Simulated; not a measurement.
**Single-point calculation, with input and output: C2H2ClSi (charge +1)**

- system: C2H2ClSi, charge +1
- method: RKS PBE0-D4/def2-TZVPP

The geometry comes from this level: PBE0-D4/def2-TZVP.

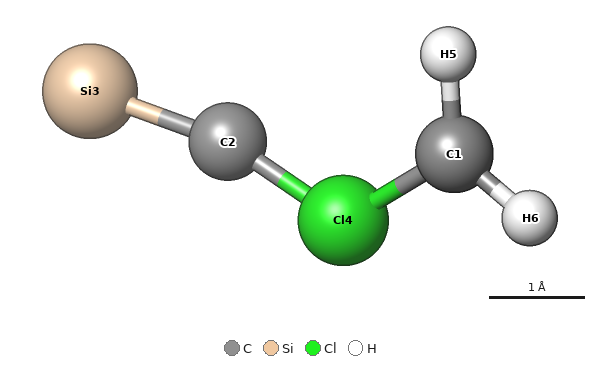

*The structure as given in the input (ball-and-stick view, seen at a tilt; atoms are numbered from 1 in the order of the input).*

## Input file
```yaml
crystal:
  periodic: [false, false, false]
  atoms:
    - {symbol: C, position_ang: [-0.126971, 1.242077, -0.274142]}
    - {symbol: C, position_ang: [0.159044, -1.434588, 0.282721]}
    - {symbol: Si, position_ang: [0.158739, -2.954251, 1.044821]}
    - {symbol: Cl, position_ang: [0.308131, -0.251865, -0.718978]}
    - {symbol: H, position_ang: [-0.521250, 1.417846, 0.719331]}
    - {symbol: H, position_ang: [0.022308, 1.980771, -1.053754]}
basis:
  gaussian: {orbitals: def2-TZVPP}
total_charge: 1
hamiltonian: {xc: pbe0, dispersion: d4}
output: {orbitals: {seedname: orbitals}}
```

Run on 2 threads of Intel Xeon, 15 GiB of memory available, shared host.

Command:
```bash
dft run in.yaml --threads 2 --pin off --events-out ev --progress --plain --max-ram 4352MiB
```

## Log
```
Functional definition: PBE0
  name "PBE0"
  cite "Adamo & Barone, J. Chem. Phys. 110, 6158 (1999) doi:10.1063/1.478522"
  cite "Perdew, Burke & Ernzerhof, Phys. Rev. Lett. 77, 3865 (1996) doi:10.1103/PhysRevLett.77.3865"
  parent pbe
  parameter a = 0.25
  parameter kappa = 0.804
  parameter beta = 0.06672455060314922
  exchange = (1 - a)*pbe_x(kappa = kappa, mu = beta*pi^2/3) + a*exact_x
  correlation = pbe_c(beta = beta)
1094 factors; their error is unknown
mean field evaluation 1: about -22470.3289 eV, gradient 7.4e1 eV
mean field evaluation 2: about -22416.7809 eV, gradient 1.3e2 eV
mean field evaluation 4: about -22479.4512 eV, gradient 3.7e1 eV
mean field evaluation 8: about -22483.2755 eV, gradient 1.3e-1 eV
mean field evaluation 16: about -22483.3265 eV, gradient 3.4e-4 eV
mean field -22483.32645480 eV, -826.2470074679 hartree, gradient 2.7e-5 eV, S^2 0.000000; 0 other end points of the search recorded, 0 dependent functions left out
reference -22483.32648232 eV, -826.2470084794 hartree; 22, 22 occupied and 152, 152 virtual orbitals, 1094 factors
Total energy: -22483.43890941 eV, -826.2511400986 hartree
```

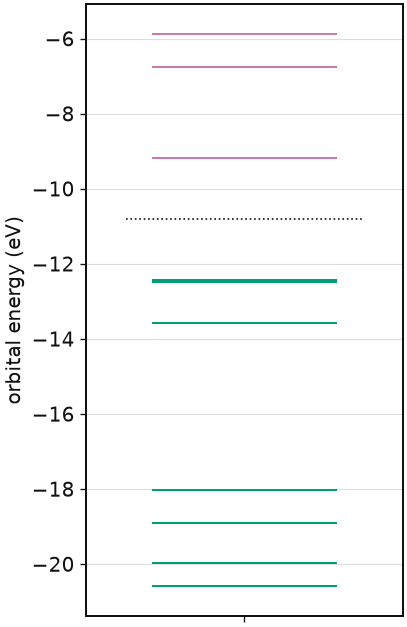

*Orbital energies near the frontier; the dotted line parts filled from empty levels, and levels within 0.02 eV of each other stand side by side.*

Highest filled −12.44 eV, lowest empty −9.18 eV, 3.26 eV apart.

## Summary

```json
{"quantity": "outcome", "value": "converged"}
{"quantity": "total energy", "value": "−22483.4389 eV"}
{"quantity": "mean-field energy", "value": "−22483.3265 eV"}
{"quantity": "dispersion energy", "value": "−0.1124 eV"}
{"quantity": "SCF solution under orbital rotations", "value": "stable"}
{"quantity": "HOMO", "value": "−12.44 eV"}
{"quantity": "LUMO", "value": "−9.18 eV"}
{"quantity": "wall time", "value": "2.8 s (CPU time 5 s)"}
{"quantity": "peak memory", "value": "0.33 GiB"}
```
